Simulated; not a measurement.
# V_B (site 2) in B (R-3m), charge +1, part 2 of 2

Wanted: the geometry of V_B (site 2) at charge +1 in B (R-3m), and the states that it brings. We take a cell of 96 host atoms with 1 B taken out.

Plane-wave PAW DFT, PBEsol; relaxation and single points of a defect supercell at fixed charge in a uniform background.

So far: Starting point; Relaxing the atoms, PBEsol.

## Step 2: Relaxing the atoms, PBEsol (continued)

Level of this step: plane-wave PAW DFT, PBEsol; relaxation of all atoms of a defect supercell at fixed charge in a uniform background; PAW set soft_1.

Relaxation path:

```
step  energy less that of the first step (eV)  largest force component (eV/Å)
   1                                   0.0000                          2.9596
   2                                  -2.3549                          1.4190
   3                                  -2.9756                          0.6787
   4                                  -3.1341                          1.9669
   5                                  -3.3521                          0.5630
   6                                  -3.3662                          0.0768
   7                                  -3.3669                          0.0143
```

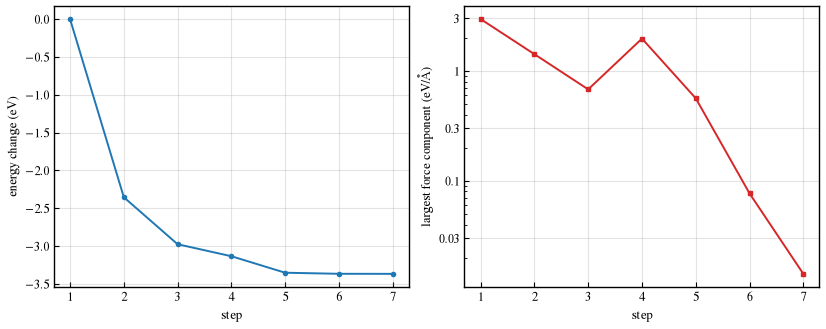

Energy and largest force along the relaxation.

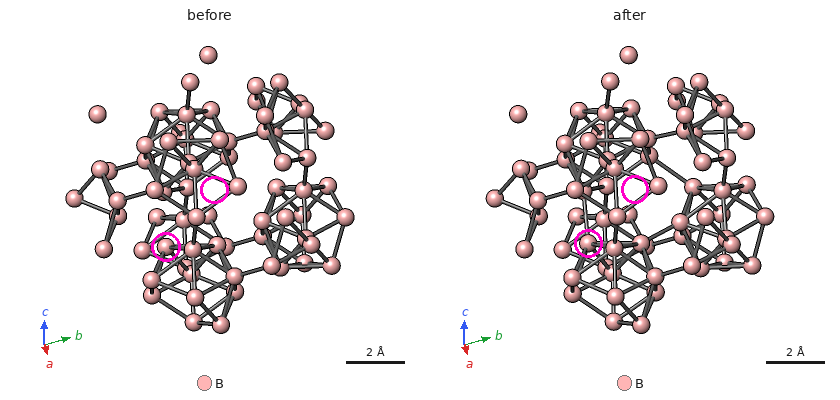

Before and after: the atoms that start within 5 Å of the centre. B60, which moves most, is ringed if it is among them. A ring with no atom in it marks the empty centre. Bonds to atoms that aren't drawn are left out.

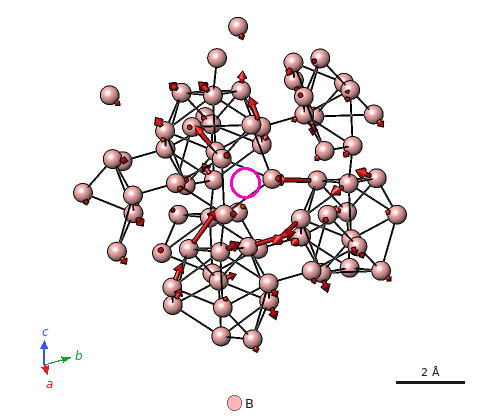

Displacements in the relaxation from the typed sites near the centre, exaggerated; the longest in the cell stands for 0.14 Å. A ring marks the centre wherever it is empty. Bonds to atoms that aren't drawn are left out.

The atoms that moved most (Å, from the sites as typed, ahead of the random displacement):

```
atom      dx      dy     dz  length
 B60  -0.124  -0.056  0.019   0.138
 B36   0.124  -0.055  0.019   0.137
 B79   0.130   0.028  0.032   0.136
 B80  -0.129   0.028  0.032   0.136
 B52   0.014  -0.080  0.003   0.082
 B29  -0.013  -0.080  0.002   0.081
  B7  -0.045  -0.038  0.016   0.061
  B9   0.045  -0.038  0.016   0.061
```

The largest force component ends at 0.0143 eV/Å, within the tolerance of 0.02 eV/Å. The energy fell by 3.37 eV, counted from the randomly displaced start.

The atoms nearest to the centre after the run:

```
atom  distance (Å)
 B35         1.775
 B58         1.777
 B74         1.809
 B29         1.852
 B52         1.855
 B79         1.954
 B80         1.955
 B36         2.528
 B60         2.531
```

Among the atoms that came to bonding distance: B80–B79 1.73 Å (from 1.99).

## Step 3: Single point

Defect states can disperse in a cell of this size, so the energy is taken again at a 2×2×2 shifted mesh, on the relaxed structure. This run also reports how far each state near the gap is spread, and the spin density at the nuclei.

The sampling is now a 2×2×2 shifted mesh.

File qp1_M2.point/input.yaml:

```yaml
crystal:
  checkpoint: "../qp1_M2.relax.run"
  host: checkpoint
total_charge: 1
basis:
  ecutwfc: 420
  xc_grid: 2
hamiltonian:
  xc: pbesol
  pseudopotentials: { kind: paw, paw: { folder: soft_1 }, xc_functional: pbe }
kpoints:
  mp_grid: { grid: [2, 2, 2], shift: [0.5, 0.5, 0.5] }
magnetization:
  spin_polarized: true
  initial_magnetization: 2
  spin_locking: { lock_magnetization: hard }
scf:
  occupations: { method: fermi_dirac, width: 0.01 }
  max_iter: 80
output:
  forces: true
  eigenvalues: true
  charged_corrections:
    epsilon: [10.4, 10.4, 7.74]
    static_epsilon: [10.58, 10.58, 7.78]
    defect_position: [0.610794, 0.610794, 0.314904]
  eigenstates: { localisation: true }
  populations: true
  efg: {}
checkpoint:
  read: "../qp1_M2.relax.run"
  write: "../qp1_M2.point.run"
  compress: false
  write_wavefunctions: false
  write_every: 100000
```

Run with:

```bash
> dft run input.yaml --threads 4 --pin off --max-ram 7536MiB --backend cpu --events-out ev --progress --plain --runs-dir out
```

Numbers of over 12 decimals in the logs are rounded to 6 here.

Output:

```text
Error: inconsistent input (output.charged_corrections.static_epsilon): in a host of one element the moves of its sublattices along the charge's field cancel in the sum by which one of two constants is taken: a run that moves no atom types one constant, with [...]
```

The job ended after 0.09 s (4 threads of AMD EPYC 9B45 (Zen 5), shared host; peak memory 0.097 GiB).

The program refused the input before any cycle.

The program's message: “Error: inconsistent input (output.charged_corrections.static_epsilon): in a host of one element the moves of its sublattices along the charge's field cancel in the sum by which one of two constants is …”

## Step 4: What came out

```json
{"charge": "+1", "total moment": "2.00 μB, locked in the input", "energy over the lowest state of this charge, uncorrected": "0.12 eV", "energy gained in the first finished relaxation of this state as set up": "3.37 eV, from the randomly displaced start", "largest displacement from the ideal sites": "0.14 Å", "atoms nearest to the centre": "B 1.77, B 1.78, B 1.81, B 1.85, B 1.85, B 1.95, B 1.95 Å"}
```

What this shows: At charge +1 the cell relaxes by 3.37 eV from its start (a figure that depends in part on that start) in its first finished relaxation; after the last one (PBEsol) atoms stand up to 0.14 Å from the ideal sites. Another run of this charge, with another spin or start, lies 0.12 eV lower under PBEsol at one point at (¼, ¼, ¼), a margin that sampling or further relaxation can turn. The energy fell by 3.367 eV from the randomly displaced start; against the sites as typed, B60 ends farthest off, by 0.14 Å. The character of the states at the filling edge was not obtained, because no run with that analysis finished for this charge. Limits: one k-point off the zone centre stands for the whole zone; PBEsol makes the gap too small and tends to spread out bound carriers.

[Logs are printed without paths, hosts, clocks, repeated set-up lines and the standing remarks that a program may print on its own settings, such as how far it seeks lower states.]

[Hosts, paths, dates, database ids (printed as entryN), source tags and the programs' standing remarks are cut or masked in the printed files.]

[A defect's name tells the site on which it was built; relaxed atoms can leave that site.]

[For some hosts the program warned that the k-mesh of the response run may be too coarse for force constants and the static dielectric constant; such warnings are not shown here.]
